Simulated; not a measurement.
# How the atoms sit in Ba₂YReO₆

Ba₂YReO₆ (space group Fm3̄m, No. 225); a = 8.263 Å. Cell and atoms were relaxed with PBEsol with D3(BJ) dispersion.

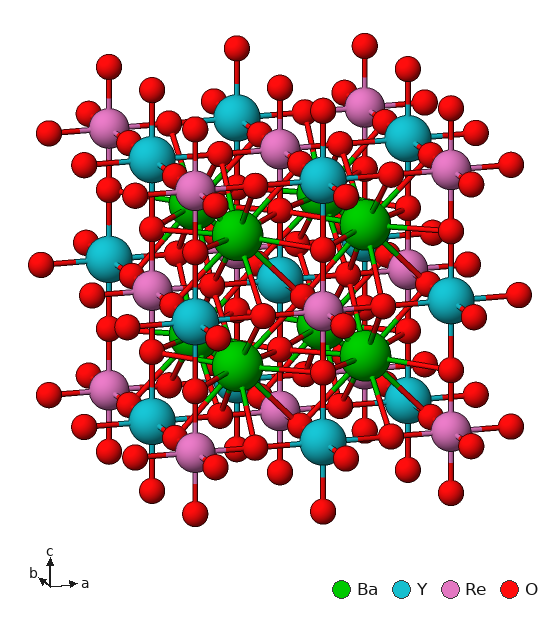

Atoms beyond the cell are drawn where they complete the neighbours of those inside.

**How many O atoms surround each Ba, and how are they arranged?** Twelve O, at the corners of a cuboctahedron, 2.92 Å away.

**How many O atoms surround each Y, and how are they arranged?** Six O, at the corners of a regular octahedron, 2.19 Å away.

**How many O atoms surround each Re, and how are they arranged?** Six O, at the corners of a regular octahedron, 1.94 Å away.

**And seen from O: to which atoms is it bound?** To four Ba, one Re and one Y.

Measured cost: 14 s on 4 threads of Arm Neoverse V1, shared host (cell relaxation, PBEsol+D3(BJ), Ba2YReO6, 10 atoms, k-mesh 6×6×6, cutoff 420 eV).
